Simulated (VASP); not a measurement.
# SrVO₃: electron bands by spin

SrVO₃ (space group Pm3̄m, No. 221), with a = 3.847 Å. Calculated in VASP with the PBEsol+U functional (6 × 6 × 6 k-points). The cell of 5 atoms carries a moment of 1.00 μB. Zero is the Fermi level, the same for both spins.

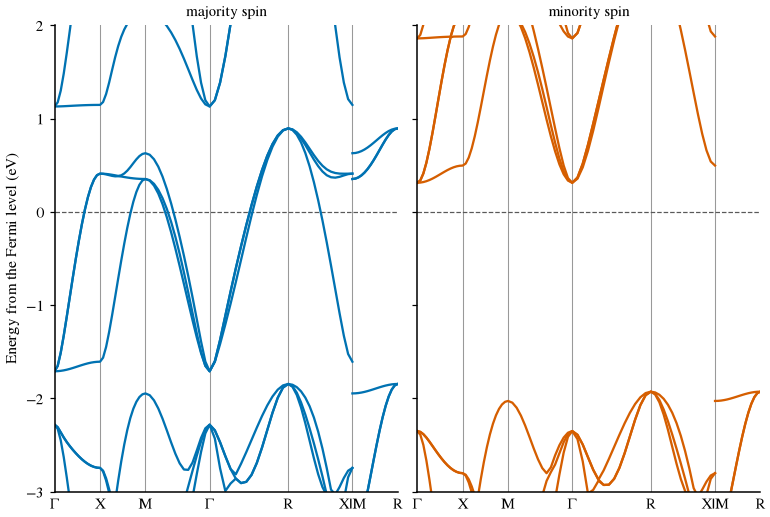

Three majority bands cross the Fermi level. The minority spin has a gap of 2.24 eV at the Fermi level on these lines, from −1.93 to 0.31 eV. So on these lines only one spin has states at the Fermi level, the mark of a half-metal. The bands are those of this one magnetic state; whether another order of the moments lies lower isn't tested here.

The run (VASP, SCF and bands, PBEsol+U, spin-polarised, SrVO3, 5 atoms, k-mesh 6×6×6, cutoff 520 eV) took 22 s on 8 MPI ranks of AMD EPYC 9R45 (Zen 5), shared host.
